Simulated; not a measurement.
## Molecular dynamics, with input and output: C₂H₅NO₃ (part 1 of 2)

System: C₂H₅NO₃.
Method: RKS revPBE-d3bj/def2-SVP.

The geometry comes from this level: PBE0-D4/def2-TZVP. Figures and captions count atoms from 1; the log counts them from 0 in places.

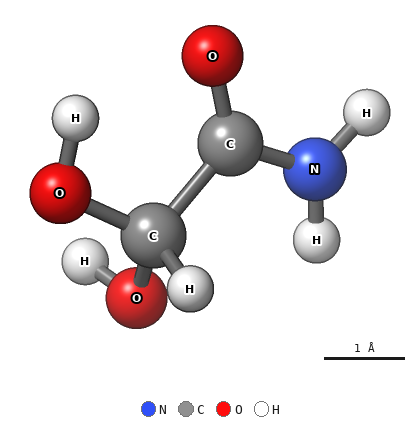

**Figure 1.** The starting structure (ball-and-stick view, seen at a tilt). Bond lengths as drawn: C–C 1.54 Å, C–H 1.10 Å, C–N 1.34 Å, C–O 1.22 to 1.40 Å, H–N 1.01 Å and H–O 0.96 to 0.97 Å.

**Summary**

- outcome: finished
- mean temperature over the second half: 421 K
- trajectory: 30 steps, 30 fs
- ensemble: nvt_nose_hoover
- temperature in the input: 1000 K
- time step: 1 fs
- potential energy (last step): −9776.5728 eV
- mean-field energy (last step): −9776.0254 eV
- dispersion energy (last step): −0.5475 eV
- SCF solution under orbital rotations (last step): stable
- largest force (length of the vector) (last step): 2.985 eV/Å
- dipole moment (last step): 3.11 D
- hardware: 4 CPU threads, shared host
- wall time: 18 s (CPU time 62 s)
- peak memory: 0.16 GiB

So short a trajectory is not equilibrated. The temperature stays far from the 1000 K of the thermostat over the second half: the run isn't equilibrated.

**The input**
```yaml
crystal:
  periodic: [false, false, false]
  atoms:
    - {symbol: N, position_ang: [0.024194, -0.804727, -1.442391]}
    - {symbol: C, position_ang: [0.366060, 0.221940, -0.650983]}
    - {symbol: O, position_ang: [0.803990, 1.288788, -1.039898]}
    - {symbol: C, position_ang: [0.190658, -0.033045, 0.857846]}
    - {symbol: O, position_ang: [0.272444, 1.178600, 1.509757]}
    - {symbol: O, position_ang: [-1.011206, -0.696622, 1.133771]}
    - {symbol: H, position_ang: [-0.479472, -1.581115, -1.049784]}
    - {symbol: H, position_ang: [0.073871, -0.694443, -2.440366]}
    - {symbol: H, position_ang: [0.979272, -0.721793, 1.191682]}
    - {symbol: H, position_ang: [0.552750, 1.814920, 0.827724]}
    - {symbol: H, position_ang: [-1.707162, -0.029604, 1.123142]}
basis:
  gaussian: {orbitals: def2-SVP}
hamiltonian: {xc: {name: revPBE}, dispersion: d3bj}
md: {timestep: 1 fs, n_steps: 30, ensemble: nvt_nose_hoover, temperature: 1000, initial_velocities: maxwell_boltzmann, seed: 273}
```

Command:
```bash
dft run in.yaml --threads 4 --pin off --events-out ev --progress --plain --max-ram 10444MiB
```

**Log**
```
Functional definition: revPBE
  name "revPBE"
  cite "Zhang & Yang, Phys. Rev. Lett. 80, 890 (1998) doi:10.1103/PhysRevLett.80.890"
  cite "Perdew, Burke & Ernzerhof, Phys. Rev. Lett. 77, 3865 (1996) doi:10.1103/PhysRevLett.77.3865"
  parameter kappa = 1.245
  parameter beta = 0.06672455060314922
  exchange = pbe_x(kappa = kappa, mu = beta*pi^2/3)
  correlation = pbe_c(beta = beta)
1207 factors; their error is unknown
mean field evaluation 1: about -9766.1805 eV, gradient 7.6e1 eV
mean field evaluation 2: about -9749.5828 eV, gradient 1.2e2 eV
mean field evaluation 4: about -9776.5353 eV, gradient 9.4e0 eV
mean field evaluation 8: about -9776.7080 eV, gradient 1.8e-1 eV
mean field evaluation 16: about -9776.6452 eV, gradient 9.0e-4 eV
mean field -9776.64521777 eV, -359.2850849049 hartree, gradient 2.3e-5 eV, S^2 0.000000; 0 other end points of the search recorded, 0 dependent functions left out
the calculation of the forces begins
reference -9776.64525562 eV, -359.2850862959 hartree; 24, 24 occupied and 85, 85 virtual orbitals, 1207 factors
md step     0: t =     0.00 fs  T =  1000.0 K  F+E_penalty+E_count = -9777.19954665 eV  E_kin = 1.163340 eV  conserved = -9776.03620666 eV  (30 SCF iters)
these checks for a lower state are left out or cut short: starts, cluster_reference, orbital_swaps, neighbouring_geometries, increment
1207 factors; their error is unknown
mean field -9776.62906637 eV, -359.2844913521 hartree, gradient 2.2e-5 eV, S^2 0.000000; 0 other end points of the search recorded, 0 dependent functions left out
the calculation of the forces begins
reference -9776.62910440 eV, -359.2844927495 hartree; 24, 24 occupied and 85, 85 virtual orbitals, 1207 factors
md step     1: t =     1.00 fs  T =   985.8 K  F+E_penalty+E_count = -9777.18364509 eV  E_kin = 1.146851 eV  conserved = -9776.03679465 eV  (31 SCF iters, 3 dispersion substeps)
[... from here on the SCF iterations and repeated set-up lines of each step are left out, up to the last step ...]
md step     2: t =     2.00 fs  T =   875.3 K  F+E_penalty+E_count = -9777.05052337 eV  E_kin = 1.018231 eV  conserved = -9776.03229870 eV  (31 SCF iters, 3 dispersion substeps)
md step     3: t =     3.00 fs  T =   723.8 K  F+E_penalty+E_count = -9776.86927996 eV  E_kin = 0.842083 eV  conserved = -9776.02723206 eV  (31 SCF iters, 3 dispersion substeps)
md step     4: t =     4.00 fs  T =   596.8 K  F+E_penalty+E_count = -9776.71942473 eV  E_kin = 0.694315 eV  conserved = -9776.02520990 eV  (32 SCF iters, 3 dispersion substeps)
md step     5: t =     5.00 fs  T =   520.8 K  F+E_penalty+E_count = -9776.63285112 eV  E_kin = 0.605877 eV  conserved = -9776.02718082 eV  (31 SCF iters, 3 dispersion substeps)
md step     6: t =     6.00 fs  T =   475.5 K  F+E_penalty+E_count = -9776.58223996 eV  E_kin = 0.553140 eV  conserved = -9776.02945647 eV  (31 SCF iters, 3 dispersion substeps)
md step     7: t =     7.00 fs  T =   439.3 K  F+E_penalty+E_count = -9776.53818597 eV  E_kin = 0.511034 eV  conserved = -9776.02770237 eV  (32 SCF iters, 3 dispersion substeps)
md step     8: t =     8.00 fs  T =   428.6 K  F+E_penalty+E_count = -9776.52416234 eV  E_kin = 0.498560 eV  conserved = -9776.02639382 eV  (32 SCF iters, 3 dispersion substeps)
md step     9: t =     9.00 fs  T =   457.9 K  F+E_penalty+E_count = -9776.55934383 eV  E_kin = 0.532718 eV  conserved = -9776.02772304 eV  (32 SCF iters, 3 dispersion substeps)
md step    10: t =    10.00 fs  T =   514.5 K  F+E_penalty+E_count = -9776.62610175 eV  E_kin = 0.598544 eV  conserved = -9776.02905134 eV  (32 SCF iters, 3 dispersion substeps)
md step    11: t =    11.00 fs  T =   575.9 K  F+E_penalty+E_count = -9776.69948662 eV  E_kin = 0.670019 eV  conserved = -9776.03146711 eV  (32 SCF iters, 3 dispersion substeps)
md step    12: t =    12.00 fs  T =   613.9 K  F+E_penalty+E_count = -9776.74398637 eV  E_kin = 0.714179 eV  conserved = -9776.03241895 eV  (32 SCF iters, 3 dispersion substeps)
md step    13: t =    13.00 fs  T =   616.2 K  F+E_penalty+E_count = -9776.74465615 eV  E_kin = 0.716800 eV  conserved = -9776.03115716 eV  (32 SCF iters, 3 dispersion substeps)
md step    14: t =    14.00 fs  T =   592.9 K  F+E_penalty+E_count = -9776.71631006 eV  E_kin = 0.689745 eV  conserved = -9776.03059817 eV  (32 SCF iters, 3 dispersion substeps)
md step    15: t =    15.00 fs  T =   550.6 K  F+E_penalty+E_count = -9776.66640172 eV  E_kin = 0.640528 eV  conserved = -9776.03065437 eV  (32 SCF iters, 3 dispersion substeps)
md step    16: t =    16.00 fs  T =   494.2 K  F+E_penalty+E_count = -9776.59762364 eV  E_kin = 0.574936 eV  conserved = -9776.02820700 eV  (32 SCF iters, 3 dispersion substeps)
md step    17: t =    17.00 fs  T =   447.4 K  F+E_penalty+E_count = -9776.54189257 eV  E_kin = 0.520478 eV  conserved = -9776.02765628 eV  (32 SCF iters, 3 dispersion substeps)
md step    18: t =    18.00 fs  T =   412.0 K  F+E_penalty+E_count = -9776.50350555 eV  E_kin = 0.479316 eV  conserved = -9776.03114647 eV  (31 SCF iters, 3 dispersion substeps)
md step    19: t =    19.00 fs  T =   357.8 K  F+E_penalty+E_count = -9776.43903461 eV  E_kin = 0.416264 eV  conserved = -9776.03042193 eV  (31 SCF iters, 3 dispersion substeps)
md step    20: t =    20.00 fs  T =   293.2 K  F+E_penalty+E_count = -9776.35915663 eV  E_kin = 0.341129 eV  conserved = -9776.02631496 eV  (33 SCF iters, 3 dispersion substeps)
md step    21: t =    21.00 fs  T =   265.6 K  F+E_penalty+E_count = -9776.32428406 eV  E_kin = 0.308960 eV  conserved = -9776.02420498 eV  (32 SCF iters, 3 dispersion substeps)
md step    22: t =    22.00 fs  T =   298.9 K  F+E_penalty+E_count = -9776.36503292 eV  E_kin = 0.347711 eV  conserved = -9776.02685346 eV  (32 SCF iters, 3 dispersion substeps)
md step    23: t =    23.00 fs  T =   362.4 K  F+E_penalty+E_count = -9776.44245427 eV  E_kin = 0.421592 eV  conserved = -9776.03121108 eV  (34 SCF iters, 3 dispersion substeps)
md step    24: t =    24.00 fs  T =   406.8 K  F+E_penalty+E_count = -9776.49342818 eV  E_kin = 0.473194 eV  conserved = -9776.03159159 eV  (32 SCF iters, 3 dispersion substeps)
md step    25: t =    25.00 fs  T =   427.4 K  F+E_penalty+E_count = -9776.51253799 eV  E_kin = 0.497155 eV  conserved = -9776.02789462 eV  (32 SCF iters, 3 dispersion substeps)
md step    26: t =    26.00 fs  T =   457.3 K  F+E_penalty+E_count = -9776.54680243 eV  E_kin = 0.531979 eV  conserved = -9776.02862142 eV  (32 SCF iters, 3 dispersion substeps)
md step    27: t =    27.00 fs  T =   490.3 K  F+E_penalty+E_count = -9776.58699769 eV  E_kin = 0.570434 eV  conserved = -9776.03180195 eV  (32 SCF iters, 3 dispersion substeps)
md step    28: t =    28.00 fs  T =   497.0 K  F+E_penalty+E_count = -9776.59170600 eV  E_kin = 0.578213 eV  conserved = -9776.03029485 eV  (32 SCF iters, 3 dispersion substeps)
md step    29: t =    29.00 fs  T =   488.2 K  F+E_penalty+E_count = -9776.57809994 eV  E_kin = 0.567989 eV  conserved = -9776.02853384 eV  (32 SCF iters, 3 dispersion substeps)
these checks for a lower state are left out or cut short: starts, cluster_reference, orbital_swaps, neighbouring_geometries, increment
1207 factors; their error is unknown
mean field -9776.02534810 eV, -359.2623051148 hartree, gradient 1.4e-5 eV, S^2 0.000000; 0 other end points of the search recorded, 0 dependent functions left out
the calculation of the forces begins
reference -9776.02538523 eV, -359.2623064793 hartree; 24, 24 occupied and 85, 85 virtual orbitals, 1207 factors
1207 factors; their error is unknown
mean field evaluation 256: about -9745.0585 eV, gradient 1.3e2 eV
mean field -9776.02534810 eV, -359.2623051148 hartree, gradient 2.5e-5 eV, S^2 0.000000; 1 other end points of the search recorded, 0 dependent functions left out
the calculation of the forces begins
reference -9776.02538523 eV, -359.2623064793 hartree; 24, 24 occupied and 85, 85 virtual orbitals, 1207 factors
md step    30: t =    30.00 fs  T =   484.6 K  F+E_penalty+E_count = -9776.57280637 eV  E_kin = 0.563786 eV  conserved = -9776.02910640 eV  (32 SCF iters, 3 dispersion substeps)
```

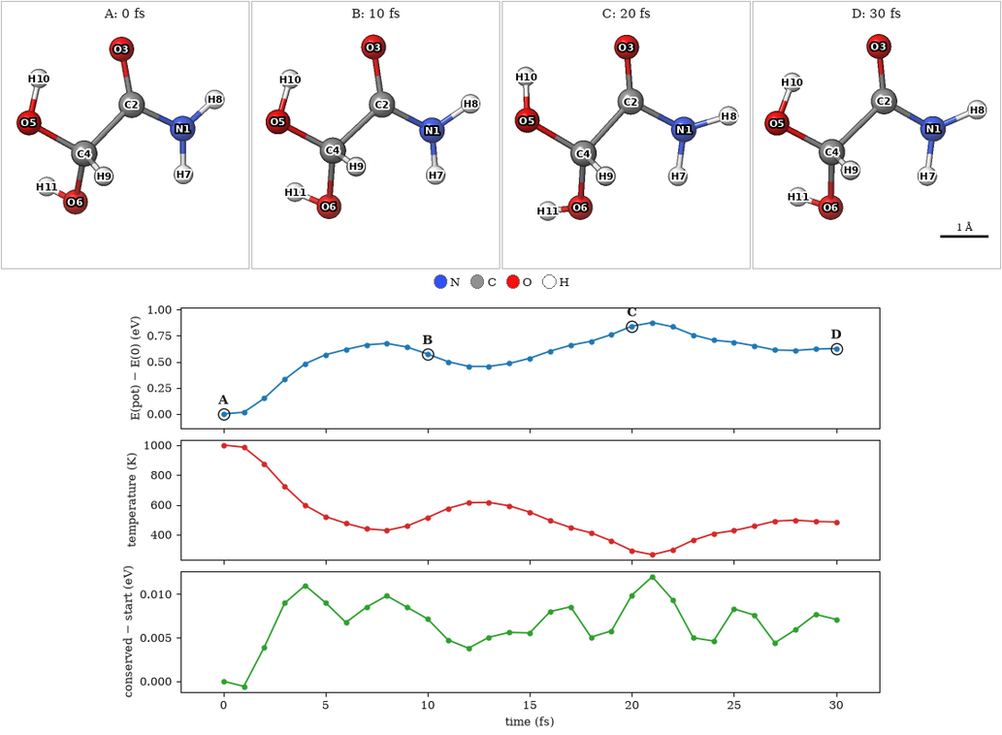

**Figure 2.** Frames of the molecular dynamics (ball-and-stick, seen at a tilt) above the curves, on which the letters mark them. The trajectory kept here has 31 frames over 30 fs. The temperature starts at 1000 K, ranges from 266 to 1000 K and averages 421 K over the second half. The potential energy ends 0.627 eV above its first value. The conserved quantity stays within 0.013 eV. After an unweighted best fit of the last frame on the first, the root-mean-square displacement is 0.18 Å.

```
Total energy: -9776.57284350 eV, -359.2824251996 hartree
Atom 0 at    -0.078139    -0.775287    -1.458699 Å, force    -0.255494    -0.555617    -0.348614 eV/Å
Atom 1 at     0.290397     0.289114    -0.745519 Å, force     1.931142     0.999341     2.045555 eV/Å
Atom 2 at     0.971589     1.269092    -1.095697 Å, force    -1.010110    -0.210834     0.005569 eV/Å
Atom 3 at     0.129274     0.048793     0.884290 Å, force     0.501367    -2.189506    -0.722992 eV/Å
Atom 4 at     0.257725     1.221597     1.578696 Å, force    -1.104183     0.450129    -0.617686 eV/Å
Atom 5 at    -0.977360    -0.837715     1.163276 Å, force    -1.404826     2.222117     0.406198 eV/Å
Atom 6 at    -0.401142    -1.509824    -0.835907 Å, force    -0.412838    -0.599889    -0.179316 eV/Å
Atom 7 at     0.346588    -1.007673    -2.361559 Å, force    -0.159626     0.196766     0.071613 eV/Å
Atom 8 at     1.011530    -0.551462     1.204895 Å, force     0.061257    -0.597209    -0.541507 eV/Å
Atom 9 at     0.340280     1.745037     0.756335 Å, force     0.389371     1.632967     0.135089 eV/Å
Atom 10 at    -1.786712    -0.203195     1.249739 Å, force     1.463941    -1.348265    -0.253910 eV/Å
Dipole moment:    -0.299196    -0.463818    -0.338549 e Å
```

**Trajectory as extended XYZ (Å, eV, eV/Å), 31 frames, from step=0 to step=30**
```
11
Properties=species:S:1:pos:R:3:forces:R:3 step=0 time_fs=0.0 energy=-9777.19955 temperature=1000.0
N     0.0242   -0.8047   -1.4424    0.0268  -0.3400  -0.1801
C     0.3661    0.2219   -0.6510   -0.1818  -0.5203   0.4649
O     0.8040    1.2888   -1.0399    0.5982   1.4723  -0.5430
C     0.1907   -0.0330    0.8578   -0.0888   0.2801   0.0584
O     0.2724    1.1786    1.5098   -0.1096   0.1829   0.8664
O    -1.0112   -0.6966    1.1338   -0.1268  -1.0058   0.2019
H    -0.4795   -1.5811   -1.0498   -0.3454  -0.5254   0.2628
H     0.0739   -0.6944   -2.4404    0.0206   0.0514  -0.6827
H     0.9793   -0.7218    1.1917    0.4479  -0.4733   0.1587
H     0.5527    1.8149    0.8277    0.1758   0.3595  -0.5274
H    -1.7072   -0.0296    1.1231   -0.4168   0.5185  -0.0798
11
Properties=species:S:1:pos:R:3:forces:R:3 step=1 time_fs=1.0 energy=-9777.18364 temperature=985.8
N     0.0167   -0.8035   -1.4349    0.1247  -0.3364  -0.9143
C     0.3696    0.2221   -0.6526   -0.5474  -0.4443   0.6313
O     0.8088    1.2888   -1.0414    0.7145   1.4724  -0.5865
C     0.1772   -0.0152    0.8483    0.9394  -1.1005   0.7340
O     0.2779    1.1787    1.5153   -0.2090   0.5316   0.3568
O    -1.0113   -0.7117    1.1348   -0.9258   0.4279   0.0717
H    -0.4957   -1.5885   -1.0659   -0.2476  -0.4009   0.2929
H     0.1359   -0.7000   -2.4390   -0.0665  -0.0604  -0.1984
H     1.0101   -0.7070    1.1837   -0.3256  -0.0106  -0.1650
H     0.5381    1.7870    0.7911    0.1432   0.5204  -0.2099
H    -1.7067    0.0005    1.1315    0.4000  -0.5992  -0.0126
11
Properties=species:S:1:pos:R:3:forces:R:3 step=2 time_fs=2.0 energy=-9777.05052 temperature=875.3
N     0.0092   -0.8025   -1.4281    0.1978  -0.5177  -1.7085
C     0.3727    0.2219   -0.6538   -0.8555  -0.2923   0.7224
O     0.8140    1.2896   -1.0433    0.7742   1.3631  -0.5703
C     0.1645    0.0018    0.8394    1.7348  -2.2488   1.3029
O     0.2832    1.1792    1.5210   -0.2656   0.9991  -0.3585
O    -1.0120   -0.7264    1.1359   -1.3095   1.5350  -0.0389
H    -0.5142   -1.5997   -1.0792   -0.0139  -0.0725   0.2290
H     0.1973   -0.7062   -2.4395   -0.2590  -0.1801   0.4593
H     1.0378   -0.6924    1.1742   -0.9017   0.2749  -0.3886
H     0.5249    1.7641    0.7525    0.0774   0.5253   0.3156
H    -1.7024    0.0248    1.1398    0.8210  -1.3859   0.0356
11
Properties=species:S:1:pos:R:3:forces:R:3 step=3 time_fs=3.0 energy=-9776.86928 temperature=723.8
N     0.0019   -0.8018   -1.4224    0.2860  -0.7572  -2.2885
C     0.3751    0.2215   -0.6543   -1.0956  -0.0684   0.7272
O     0.8197    1.2913   -1.0456    0.7711   1.1413  -0.4967
C     0.1532    0.0170    0.8316    2.2611  -3.0952   1.7218
O     0.2884    1.1803    1.5265   -0.3399   1.4094  -1.0667
O    -1.0135   -0.7403    1.1370   -1.2634   2.1785  -0.1339
H    -0.5329   -1.6115   -1.0903    0.2557   0.3038   0.1476
H     0.2562   -0.7140   -2.4356   -0.5001  -0.2717   0.9534
H     1.0569   -0.6751    1.1609   -1.2223   0.3688  -0.4939
H     0.5124    1.7462    0.7169    0.0388   0.5123   0.8535
H    -1.6902    0.0359    1.1484    0.8088  -1.7215   0.0761
11
Properties=species:S:1:pos:R:3:forces:R:3 step=4 time_fs=4.0 energy=-9776.71942 temperature=596.8
N    -0.0053   -0.8017   -1.4183    0.4067  -0.9025  -2.5356
C     0.3766    0.2211   -0.6543   -1.2674   0.2225   0.6456
O     0.8258    1.2937   -1.0481    0.7082   0.8137  -0.3791
C     0.1437    0.0297    0.8251    2.5502  -3.6381   1.9769
O     0.2934    1.1822    1.5314   -0.4521   1.6682  -1.5974
O    -1.0158   -0.7528    1.1380   -0.8547   2.3276  -0.2155
H    -0.5492   -1.6205   -1.1000    0.4565   0.5706   0.1074
H     0.3103   -0.7245   -2.4227   -0.7036  -0.3250   1.1175
H     1.0643   -0.6543    1.1429   -1.3054   0.3051  -0.4898
H     0.5003    1.7332    0.6895    0.0461   0.5517   1.2516
H    -1.6703    0.0305    1.1577    0.4156  -1.5938   0.1184
11
Properties=species:S:1:pos:R:3:forces:R:3 step=5 time_fs=5.0 energy=-9776.63285 temperature=520.8
N    -0.0121   -0.8022   -1.4160    0.5501  -0.8549  -2.4324
C     0.3771    0.2208   -0.6538   -1.3770   0.5709   0.4852
O     0.8324    1.2966   -1.0509    0.5958   0.3999  -0.2366
C     0.1363    0.0395    0.8202    2.6044  -3.8767   2.0609
O     0.2981    1.1851    1.5353   -0.5873   1.7563  -1.8771
O    -1.0185   -0.7639    1.1389   -0.1110   1.9507  -0.2907
H    -0.5610   -1.6240   -1.1087    0.5241   0.6356   0.1326
H     0.3577   -0.7381   -2.3990   -0.7956  -0.3460   0.9166
H     1.0592   -0.6306    1.1202   -1.1647   0.1049  -0.3817
H     0.4886    1.7255    0.6741    0.0847   0.6433   1.4499
H    -1.6464    0.0099    1.1682   -0.3236  -0.9841   0.1732
11
Properties=species:S:1:pos:R:3:forces:R:3 step=6 time_fs=6.0 energy=-9776.58224 temperature=475.5
N    -0.0186   -0.8032   -1.4153    0.6816  -0.5839  -2.0145
C     0.3765    0.2209   -0.6528   -1.4310   0.9557   0.2592
O     0.8394    1.2997   -1.0538    0.4486  -0.0669  -0.0879
C     0.1309    0.0461    0.8169    2.3735  -3.7899   1.9756
O     0.3024    1.1891    1.5380   -0.7229   1.6741  -1.8917
O    -1.0213   -0.7739    1.1396    0.8799   1.1360  -0.3715
H    -0.5679   -1.6215   -1.1161    0.4400   0.4771   0.2240
H     0.3975   -0.7550   -2.3665   -0.7260  -0.3462   0.3894
H     1.0430   -0.6058    1.0939   -0.7864  -0.2339  -0.1687
H     0.4777    1.7239    0.6725    0.1339   0.7650   1.4365
H    -1.6257   -0.0202    1.1803   -1.2912   0.0129   0.2496
11
Properties=species:S:1:pos:R:3:forces:R:3 step=7 time_fs=7.0 energy=-9776.53819 temperature=439.3
N    -0.0246   -0.8047   -1.4160    0.7653  -0.1257  -1.3921
C     0.3748    0.2219   -0.6517   -1.4321   1.3402  -0.0136
O     0.8466    1.3028   -1.0567    0.2820  -0.5421   0.0533
C     0.1275    0.0497    0.8153    1.8046  -3.3559   1.7450
O     0.3063    1.1941    1.5397   -0.8437   1.4123  -1.6485
O    -1.0236   -0.7832    1.1401    1.7429   0.3670  -0.4471
H    -0.5705   -1.6143   -1.1213    0.2318   0.1414   0.3651
H     0.4303   -0.7752   -2.3303   -0.4933  -0.3407  -0.3373
H     1.0192   -0.5833    1.0660   -0.1625  -0.7093   0.1382
H     0.4681    1.7297    0.6847    0.1816   0.9007   1.2082
H    -1.6172   -0.0501    1.1948   -2.0767   0.9120   0.3290
11
Properties=species:S:1:pos:R:3:forces:R:3 step=8 time_fs=8.0 energy=-9776.52416 temperature=428.6
N    -0.0300   -0.8063   -1.4177    0.8064   0.4028  -0.7917
C     0.3719    0.2239   -0.6506   -1.3782   1.6716  -0.3072
O     0.8540    1.3056   -1.0596    0.1101  -0.9760   0.1793
C     0.1255    0.0506    0.8150    0.9730  -2.6230   1.4325
O     0.3097    1.2000    1.5403   -0.9439   0.9655  -1.1820
O    -1.0249   -0.7922    1.1403    1.8891   0.3728  -0.4473
H    -0.5710   -1.6058   -1.1231   -0.0177  -0.2471   0.5173
H     0.4585   -0.7987   -2.2973   -0.1962  -0.3421  -1.0026
H     0.9939   -0.5676    1.0393    0.6116  -1.2473   0.4846
H     0.4603    1.7441    0.7085    0.2228   1.0369   0.7820
H    -1.6287   -0.0713    1.2125   -2.0770   0.9859   0.3350
```
